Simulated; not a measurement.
**The cluster TaO2−: a few steps of dynamics**

Aim: follow the cluster TaO2− for 15 steps with a Langevin thermostat (1500 K) and see how far bonds stretch and how energy moves between motion and potential.

Computed with an electronic-structure code, Gaussian basis. Level: r2SCAN/def2-SVP with rVV10 dispersion.

### 1 The relaxed structure

The structure was relaxed beforehand with PBE-D4 in a triple-zeta def2 set. Ta takes the def2 core potential; no spin-orbit term is included.

3 atoms, charge -1, spin multiplicity 1.

Atoms are counted from 1 here; the program's logs count them from 0.

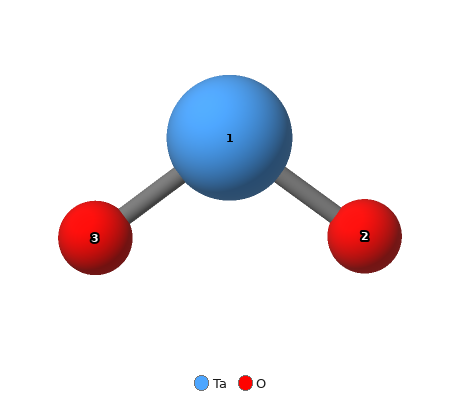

The geometry (tantalum blue, oxygen red); atoms are numbered from 1 in the order of the file.

Coordinates:

```xyz
3

Ta   -0.6872    0.0779    0.0944
O     0.5759    1.1799    0.6388
O     0.1113   -1.2578   -0.7332
```

### 2 The run

in.yaml

```yaml
crystal:
  periodic: [false, false, false]
  atoms:
    - {symbol: Ta, position_ang: [-0.687162, 0.077863, 0.094383]}
    - {symbol: O, position_ang: [0.575912, 1.179898, 0.638813]}
    - {symbol: O, position_ang: [0.111250, -1.257761, -0.733196]}
basis:
  gaussian: {orbitals: def2-SVP}
total_charge: -1
hamiltonian: {xc: {name: r2SCAN}, dispersion: rvv10}
md: {timestep: 0.5 fs, n_steps: 15, ensemble: nvt_langevin, temperature: 1500, initial_velocities: maxwell_boltzmann, friction: 0.01, seed: 763}
scf: {omitted_lower_state_checks: [starts]}
```

Launch:

```sh
$ dft run in.yaml --threads 4 --pin off --events-out ev --progress --plain --max-ram 3916MiB
```

Standard output, cut to the lines that bear on the results:

```text
Functional definition: r2SCAN+rVV10
  name "r2SCAN+rVV10"
  cite "Furness, Kaplan, Ning, Perdew & Sun, J. Phys. Chem. Lett. 11, 8208 (2020) doi:10.1021/acs.jpclett.0c02405"
  cite "Furness, Kaplan, Ning, Perdew & Sun, J. Phys. Chem. Lett. 11, 9248 (2020) doi:10.1021/acs.jpclett.0c03077"
  cite "Vydrov & Van Voorhis, J. Chem. Phys. 133, 244103 (2010) doi:10.1063/1.3521275"
  cite "Sabatini, Gorni & de Gironcoli, Phys. Rev. B 87, 041108(R) (2013) doi:10.1103/PhysRevB.87.041108"
  cite "Ning et al., Phys. Rev. B 106, 075422 (2022) doi:10.1103/PhysRevB.106.075422"
  parent "r2scan"
[...]
590 factors; their error is unknown
[...]
mean field -5642.57965086 eV, -207.3609774911 hartree, gradient 3.5e-5 eV, S^2 0.000000; 0 other end points of the search recorded, 0 dependent functions left out
[...]
reference -5642.57966293 eV, -207.3609779348 hartree; 15, 15 occupied and 45, 45 virtual orbitals, 590 factors
md step     0: t =     0.00 fs  T =  1000.0 K  F+E_penalty+E_count = -5642.57965086 eV  E_kin = 0.387780 eV  (27 SCF iters)
[...]
md step     4: t =     2.00 fs  T =  1061.1 K  F+E_penalty+E_count = -5642.56695364 eV  E_kin = 0.411492 eV  (35 SCF iters)
[...]
md step     8: t =     4.00 fs  T =  1251.5 K  F+E_penalty+E_count = -5642.53518531 eV  E_kin = 0.485311 eV  (34 SCF iters)
[...]
md step    12: t =     6.00 fs  T =  1288.1 K  F+E_penalty+E_count = -5642.48503885 eV  E_kin = 0.499489 eV  (35 SCF iters)
[...]
md step    14: t =     7.00 fs  T =  1140.0 K  F+E_penalty+E_count = -5642.45455844 eV  E_kin = 0.442075 eV  (34 SCF iters)
[...]
md step    15: t =     7.50 fs  T =  1140.4 K  F+E_penalty+E_count = -5642.43840867 eV  E_kin = 0.442213 eV  (15 SCF iters)
Total energy: -5642.43842085 eV, -207.3557873840 hartree
Atom 0 at    -0.681799     0.074856     0.086637 Å, force     0.707251     2.799724     1.834212 eV/Å
Atom 1 at     0.593907     1.192479     0.763798 Å, force    -1.634916    -1.772839    -1.095687 eV/Å
Atom 2 at     0.048760    -1.202115    -0.808308 Å, force     0.927665    -1.026885    -0.738524 eV/Å
Dipole moment:    -0.349680    -0.053655    -0.016528 e Å
Checks for a lower state left out: starts
```

Wall time 30 s (4 threads of Arm Neoverse V1, shared host).

### 3 The trajectory

Step by step, with energies from the first frame:

| time (fs) | T (K) | potential (meV) | Ta1–O2 (Å) |
| --- | --- | --- | --- |
| 0.0 | 1000 | 0.0 | 1.762 |
| 0.5 | 963 | 1.4 | 1.766 |
| 1.0 | 980 | 3.9 | 1.770 |
| 1.5 | 914 | 7.6 | 1.774 |
| 2.0 | 1061 | 12.7 | 1.779 |
| 2.5 | 1069 | 18.7 | 1.783 |
| 3.0 | 1254 | 25.9 | 1.787 |
| 3.5 | 1232 | 34.7 | 1.792 |
| 4.0 | 1252 | 44.5 | 1.797 |
| 4.5 | 1266 | 55.5 | 1.801 |
| 5.0 | 1296 | 67.7 | 1.806 |
| 5.5 | 1355 | 80.7 | 1.810 |
| 6.0 | 1288 | 94.6 | 1.814 |
| 6.5 | 1246 | 109.7 | 1.818 |
| 7.0 | 1140 | 125.1 | 1.822 |
| 7.5 | 1140 | 141.2 | 1.826 |

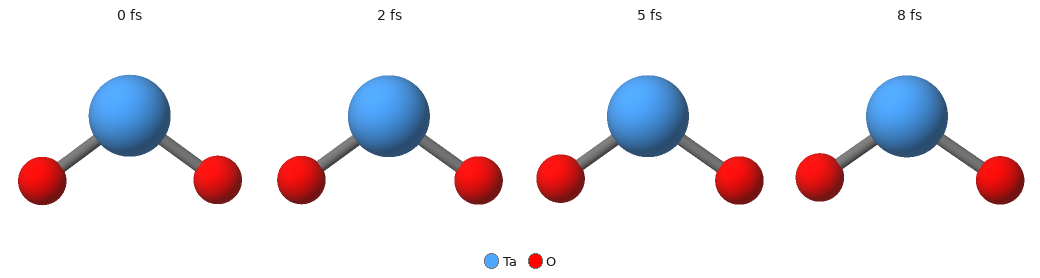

Four frames; sticks are those of the first frame.

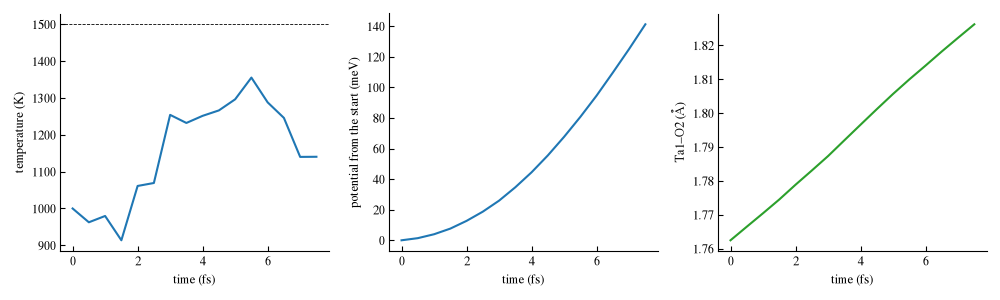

Temperature (the set value dashed), potential energy and the bond that swings most.

Positions (Å) and forces (eV/Å) at 7.5 fs:

```xyz
3

Ta   -0.682    0.075    0.087    0.707    2.800    1.834
O     0.594    1.192    0.764   -1.635   -1.773   -1.096
O     0.049   -1.202   -0.808    0.928   -1.027   -0.739
```

### 4 What came out

```
                         quantity                             value
                           length                15 steps of 0.5 fs
temperature, first and last frame                      1000, 1140 K
         temperature, second half  mean 1248 K, from 1140 to 1355 K
           swing of the potential                           141 meV
                  range of Ta1–O2                  1.762 to 1.826 Å
```

In words: The temperature starts at 1000 K and ranges from 914 to 1355 K; in so small a system it swings widely. The first value differs from the one set because the log counts other degrees of freedom than the draw of velocities did. Ta1–O2 swings most, by 0.06 Å; no bond breaks. A run of 8 fs gives no averages.
